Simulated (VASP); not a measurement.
## Single-point calculation at one volume of an equation of state, with input and output: Ta

System: Ta (1 atom in the cell).
Method: Kohn-Sham DFT of a periodic cell, PBEsol, VASP PAW PBE potentials, recommended, no spin polarisation (VASP 6.6.1).

The structure derives from an entry of the Crystallography Open Database.

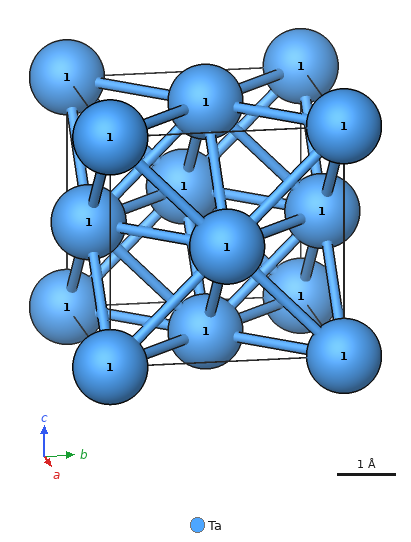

*The input geometry (ball-and-stick view of the cell 4 times as large as that of the calculation, set on its symmetry axes, seen slightly off an axis; atoms are numbered from 1 in the order of the input).*

Near neighbours in the crystal (not all of them lie inside the picture): Ta has 12 Ta at 2.91 Å.

## INCAR
```
SYSTEM = Ta
  ALGO = Fast
  EDIFF = 1E-6
  ENCUT = 520
  GGA = PS
  ISIF = 2
  ISMEAR = -1
  LASPH = .TRUE.
  LCHARG = .FALSE.
  LREAL = .FALSE.
  LWAVE = .FALSE.
  NELM = 60
  PREC = Accurate
  SIGMA = 0.05
```

## KPOINTS
```
k-points
0
G
  10 10 10
  0 0 0
```

## POSCAR
```
Ta                                      
1.0
   -0.0000000000      2.0577377950      2.0577377950
    2.0577377950     -0.0000000000      2.0577377950
    2.0577377950      2.0577377950     -0.0000000000
  Ta            
     1
Direct
     0.0000000000000000    0.0000000000000000    1.0000000000000000
```

Run as:
```bash
cat potpaw_PBE.64/Ta_pv/POTCAR > POTCAR
mpirun -np 1 vasp_std > vasp.out
```

## OSZICAR
```
N       E                     dE             d eps       ncg     rms          rms(c)
DAV:   1     0.426938253130E+02    0.42694E+02   -0.67090E+03   854   0.119E+03
DAV:   2    -0.121827421693E+02   -0.54877E+02   -0.53992E+02  1127   0.241E+02
DAV:   3    -0.127704542287E+02   -0.58771E+00   -0.58041E+00   972   0.239E+01
DAV:   4    -0.127776154544E+02   -0.71612E-02   -0.71147E-02   996   0.149E+00
DAV:   5    -0.127776670741E+02   -0.51620E-04   -0.51618E-04   921   0.106E-01    0.143E+01
RMM:   6    -0.124006539307E+02    0.37701E+00   -0.33870E-01   867   0.614E+00    0.702E+00
RMM:   7    -0.122788402834E+02    0.12181E+00   -0.43023E-01   926   0.638E+00    0.336E-01
RMM:   8    -0.122786124462E+02    0.22784E-03   -0.22283E-02   948   0.159E+00    0.432E-01
RMM:   9    -0.122790185080E+02   -0.40606E-03   -0.53227E-03   977   0.658E-01    0.199E-01
RMM:  10    -0.122788408591E+02    0.17765E-03   -0.11223E-03   913   0.364E-01    0.607E-02
RMM:  11    -0.122788469610E+02   -0.61019E-05   -0.12190E-04  1049   0.120E-01    0.949E-03
RMM:  12    -0.122788499322E+02   -0.29712E-05   -0.22918E-05   987   0.504E-02    0.138E-02
RMM:  13    -0.122788503506E+02   -0.41838E-06   -0.29934E-06   691   0.144E-02
   1 F= -.12278850E+02 E0= -.12275294E+02  d E =-.711332E-02
```

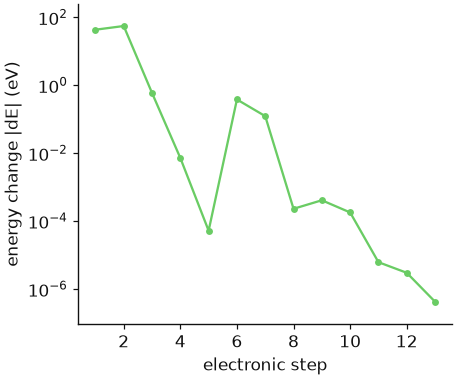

*Convergence of the self-consistent field: energy change |dE| against the electronic step.*

It takes 13 electronic steps. The density is held fixed in the first few steps, and dE rises again when its update begins.

## Parts of OUTCAR
```
SYSTEM = Ta
   EDIFF = 1E-6
   ENCUT = 520
   GGA = PS
   ISIF = 2
   ISMEAR = -1
   LASPH = .TRUE.
   LREAL = .FALSE.
   NELM = 60
   PREC = Accurate

 ion  position               nearest neighbor table
   1  0.000  0.000  0.000-

  LATTYP: Found a face centered cubic cell.
 ALAT       =     4.1154755900

  Lattice vectors:

 A1 = (   0.0000000000,   2.0577377950,   2.0577377950)
 A2 = (   2.0577377950,   0.0000000000,   2.0577377950)
 A3 = (   2.0577377950,   2.0577377950,   0.0000000000)

Analysis of symmetry for initial positions (statically):
=====================================================================
 Subroutine PRICEL returns:
 Original cell was already a primitive cell.

 Routine SETGRP: Setting up the symmetry group for a
 face centered cubic supercell.

 Subroutine GETGRP returns: Found 48 space group operations
 (whereof 48 operations were pure point group operations)
 out of a pool of 48 trial point group operations.

The static configuration has the point symmetry O_h .

Analysis of symmetry for dynamics (positions and initial velocities):
=====================================================================
 Subroutine PRICEL returns:
 Original cell was already a primitive cell.

 Routine SETGRP: Setting up the symmetry group for a
 face centered cubic supercell.

 Subroutine GETGRP returns: Found 48 space group operations
 (whereof 48 operations were pure point group operations)
 out of a pool of 48 trial point group operations.

The dynamic configuration has the point symmetry O_h .

 Subroutine INISYM returns: Found 48 space group operations
 (whereof 48 operations are pure point group operations),
 and found     1 'primitive' translations

----------------------------------------------------------------------------------------

                                     Primitive cell

  volume of cell :      17.4261

  direct lattice vectors                    reciprocal lattice vectors
     0.000000000  2.057737795  2.057737795    -0.242985283  0.242985283  0.242985283
     2.057737795  0.000000000  2.057737795     0.242985283 -0.242985283  0.242985283
     2.057737795  2.057737795  0.000000000     0.242985283  0.242985283 -0.242985283

  length of vectors
     2.910080697  2.910080697  2.910080697     0.420862855  0.420862855  0.420862855

  position of ions in fractional coordinates (direct lattice)
     0.000000000  0.000000000  0.000000000

  ion indices of the primitive-cell ions
   primitive index   ion index
                 1           1

----------------------------------------------------------------------------------------

 KPOINTS: k-points

Automatic generation of k-mesh.
 Grid dimensions read from file:
 generate k-points for:   10   10   10

 Generating k-lattice:

  Cartesian coordinates                     Fractional coordinates (reciprocal lattice)
    -0.024298528  0.024298528  0.024298528     0.100000000  0.000000000  0.000000000
     0.024298528 -0.024298528  0.024298528     0.000000000  0.100000000  0.000000000
     0.024298528  0.024298528 -0.024298528     0.000000000  0.000000000  0.100000000

  Length of vectors
     0.042086286  0.042086286  0.042086286

  Shift w.r.t. Gamma in fractional coordinates (k-lattice)
     0.000000000  0.000000000  0.000000000

 Subroutine IBZKPT returns following result:
 ===========================================

 Found     47 irreducible k-points:

 Following reciprocal coordinates:
            Coordinates               Weight
  0.000000  0.000000  0.000000      1.000000
  0.100000  0.000000  0.000000      8.000000
  0.200000  0.000000  0.000000      8.000000
  0.300000  0.000000  0.000000      8.000000
  0.400000  0.000000  0.000000      8.000000
  0.500000  0.000000  0.000000      4.000000
  0.100000  0.100000  0.000000      6.000000
  0.200000  0.100000  0.000000     24.000000
  0.300000  0.100000  0.000000     24.000000
  0.400000  0.100000  0.000000     24.000000
  0.500000  0.100000  0.000000     24.000000
 -0.400000  0.100000  0.000000     24.000000
 -0.300000  0.100000  0.000000     24.000000
 -0.200000  0.100000  0.000000     24.000000
 -0.100000  0.100000  0.000000     12.000000
  0.200000  0.200000  0.000000      6.000000
  0.300000  0.200000  0.000000     24.000000
  0.400000  0.200000  0.000000     24.000000
  0.500000  0.200000  0.000000     24.000000
 -0.400000  0.200000  0.000000     24.000000
 -0.300000  0.200000  0.000000     24.000000
 -0.200000  0.200000  0.000000     12.000000
  0.300000  0.300000  0.000000      6.000000
  0.400000  0.300000  0.000000     24.000000
 [... further k-points ...]
   k-points           NKPTS =     47   k-points in BZ     NKDIM =     47   number of bands    NBANDS=      9
   number of dos      NEDOS =    301   number of ions     NIONS =      1
   total plane-waves  NPLWV =  13824
   dimension x,y,z NGX =    24 NGY =   24 NGZ =   24
   dimension x,y,z NGXF=    48 NGYF=   48 NGZF=   48
   ions per type =               1
   NGX,Y,Z   is equivalent  to a cutoff of  13.71, 13.71, 13.71 a.u.
   NGXF,Y,Z  is equivalent  to a cutoff of  27.42, 27.42, 27.42 a.u.
 SYSTEM =  Ta
   PREC   = accura    normal or accurate (medium, high low for compatibility)
   ISTART =      0    job   : 0-new  1-cont  2-samecut
   ICHARG =      2    charge: 1-file 2-atom 10-const
   ISPIN  =      1    spin polarized calculation?
   LNONCOLLINEAR =      F non collinear calculations
   LSORBIT =      F    spin-orbit coupling
   LASPH  =      T    aspherical Exc in radial PAW
   ENCUT  =  520.0 eV  38.22 Ry    6.18 a.u.   5.41  5.41  5.41*2*pi/ulx,y,z
   NELM   =     60;   NELMIN=  2; NELMDL= -5     # of ELM steps
   EDIFF  = 0.1E-05   stopping-criterion for ELM
   LREAL  =      F    real-space projection
   EDIFFG = 0.1E-04   stopping-criterion for IOM
   NSW    =      0    number of steps for IOM
   IBRION =     -1    ionic relax: 0-MD 1-quasi-New 2-CG
   NFREE  =      0    steps in history (QN), initial steepest desc. (CG)
   ISIF   =      2    stress and relaxation
   ISYM   =      2    0-nonsym 1-usesym 2-fastsym
   POTIM  = 0.5000    time-step for ionic-motion
   TEBEG  =    0.0;   TEEND  =   0.0 temperature during run
   PSTRESS=    0.0 pullay stress
   NELECT =      11.0000    total number of electrons
   NUPDOWN=      -1.0000    fix difference up-down
   EMIN   =  10.00;   EMAX   =-10.00  energy-range for DOS
   EFERMI =   0.00;   METHOD = LEGACY
   ISMEAR =    -1;   SIGMA  =   0.05  broadening in eV -4-tet -1-fermi 0-gaus
   EFERMI_NEDOS =   21; number of points for ismear=-14 and -15
   IALGO  =     68    algorithm
   IMIX   =      4    mixing-type and parameters
     AMIX     =   0.40;   BMIX     =  1.00
     AMIX_MAG =   1.60;   BMIX_MAG =  1.00
  volume/ion in A,a.u.               =      17.43       117.60
  Fermi-wavevector in a.u.,A,eV,Ry     =   1.404340  2.653818 26.833025  1.972172
  Thomas-Fermi vector in A             =   2.526912
   LORBIT       =      0    0 simple, 1 ext, 2 COOP (PROOUT), +10 PAW based schemes
   GGA     = PS    functional components
   LHFCALC =     F    Hartree Fock is set to
   AEXX    =    0.0000 exact exchange contribution
   IVDW    =     0    specifies the selected vdW correction
   LEPSILON=     F    determine dielectric tensor
   LRPA    =     F    only Hartree local field effects (RPA)
 non-spin polarized calculation
 RMM-DIIS sequential band-by-band and
  energy-cutoff  :      520.00
  volume of cell :       17.43
 maximum number of plane-waves:       495
 NGX is ok and might be reduce to    24
   NGX = 11   NGY = 11   NGZ = 11

 number of electron      10.9999999 magnetization

 Free energy of the ion-electron system (eV)
  ---------------------------------------------------
  ext. energy  EPLUGINS =         0.00000000
  ---------------------------------------------------
  free energy    TOTEN  =       -12.27885035 eV

  energy without entropy =      -12.27173703  energy(sigma->0) =      -12.27529369

 E-fermi :   6.0146     XC(G=0): -12.8998     alpha+bet :-13.7457

 val. band max:        6.0140560149   @ k =   0.4000   0.1000   0.0000
 cond. band min:       6.0350080267   @ k =   0.1000   0.0000   0.0000
 fundamental gap:      0.0209520118
 Fermi energy:         6.0146405023

 k-point     1 :       0.0000    0.0000    0.0000
  band No.  band energies     occupation
      1     -27.3067      2.00000
      2     -27.3067      2.00000
      3     -27.3067      2.00000
      4      -2.4670      2.00000
      5       6.3925      0.00105
      6       6.3925      0.00105
      7       6.3925      0.00105
      8       9.7030      0.00000
      9       9.7030      0.00000

 k-point     2 :       0.1000    0.0000    0.0000
  band No.  band energies     occupation
      1     -27.4425      2.00000
      2     -27.3235      2.00000
      3     -27.3235      2.00000
      4      -2.0327      2.00000
      5       6.0350      0.79910
      6       6.5898      0.00002
      7       6.5898      0.00002
      8       9.5107      0.00000
      9       9.5107      0.00000

 k-point     3 :       0.2000    0.0000    0.0000
  band No.  band energies     occupation
      1     -27.7863      2.00000
      2     -27.3670      2.00000
      3     -27.3670      2.00000
      4      -0.8997      2.00000
      5       5.3886      1.99999
      6       6.8731      0.00000
      7       6.8731      0.00000
      8       9.4329      0.00000
      9       9.4329      0.00000

 k-point     4 :       0.3000    0.0000    0.0000
  band No.  band energies     occupation
      1     -28.1898      2.00000
      2     -27.4203      2.00000
      3     -27.4203      2.00000
      4       0.3469      2.00000
      5       5.2844      2.00000
      6       6.6618      0.00000
      7       6.6618      0.00000
      8      10.2921      0.00000
      9      10.2921      0.00000

 k-point     5 :       0.4000    0.0000    0.0000
  band No.  band energies     occupation
      1     -28.5011      2.00000
      2     -27.4629      2.00000
      3     -27.4629      2.00000
      4       0.9458      2.00000
      5       6.2169      0.03444
      6       6.2823      0.00942
      7       6.2823      0.00942
      8      11.6285      0.00000
      9      11.6285      0.00000

 [... the levels of 18 k-points are left out ...]

 k-point    24 :       0.4000    0.3000    0.0000
  band No.  band energies     occupation
      1     -28.3118      2.00000
      2     -27.7126      2.00000
      3     -27.6692      2.00000
      4       1.6197      2.00000
      5       3.0584      2.00000
      6       6.5168      0.00009
      7       9.7665      0.00000
      8      11.1589      0.00000
      9      12.1435      0.00000

 [... further k-points ...]

------------------------ aborting loop because EDIFF is reached ----------------------------------------

  FORCE on cell =-STRESS in cart. coord.  units (eV):
  Direction    XX          YY          ZZ          XY          YZ          ZX
  --------------------------------------------------------------------------------------
  -------------------------------------------------------------------------------------
  Total        0.9840710      0.9840710      0.9840710      0.0000000     -0.0000000     -0.0000000
  in kB       90.4767345     90.4767345     90.4767345      0.0000000     -0.0000000     -0.0000000
  external PRESSURE =      90.4767345 kB  Pullay stress =       0.0000000 kB

 VOLUME and BASIS-vectors are now :
 -----------------------------------------------------------------------------
  energy-cutoff  :      520.00
  volume of cell :       17.43
      direct lattice vectors                 reciprocal lattice vectors
     0.000000000  2.057737795  2.057737795    -0.242985283  0.242985283  0.242985283
     2.057737795  0.000000000  2.057737795     0.242985283 -0.242985283  0.242985283
     2.057737795  2.057737795  0.000000000     0.242985283  0.242985283 -0.242985283

 POSITION                                       TOTAL-FORCE (eV/Angst)
 -----------------------------------------------------------------------------------
      0.00000      0.00000      0.00000         0.000000     -0.000000      0.000000
 -----------------------------------------------------------------------------------
    total drift:                               -0.000000      0.000000      0.000000

  FREE ENERGIE OF THE ION-ELECTRON SYSTEM (eV)
  ---------------------------------------------------
  free  energy   TOTEN  =       -12.2788503506 eV

  energy  without entropy=      -12.2717370331  energy(sigma->0) =      -12.27529369
```

## CONTCAR
```
Ta
   1.00000000000000
     0.0000000000000000    2.0577377950000000    2.0577377950000000
     2.0577377950000000    0.0000000000000000    2.0577377950000000
     2.0577377950000000    2.0577377950000000    0.0000000000000000
  Ta
     1
Direct
     0.0000000000000000    0.0000000000000000    0.0000000000000000

  0.00000000E+00  0.00000000E+00  0.00000000E+00
```

## Key numbers

```csv
quantity,value
outcome,converged
space group (tolerance 0.01 Å),Fm-3m (225)
electrons treated,11
free energy,−12.2789 eV
Fermi energy,6.015 eV
gap on the k-point mesh,none (metallic)
pressure,9.05 GPa
largest force (length of the vector),under 0.001 eV/Å
hardware,"1 thread of Intel Xeon @ 2.90GHz (Ice Lake), 64 GiB of memory available, shared host"
wall time,7.3 s
peak memory,0.14 GiB
```

Spin–orbit coupling is left out, which matters for Ta. The cell is under a pressure of 9.0 GPa at this level, so it is not at its equilibrium volume.
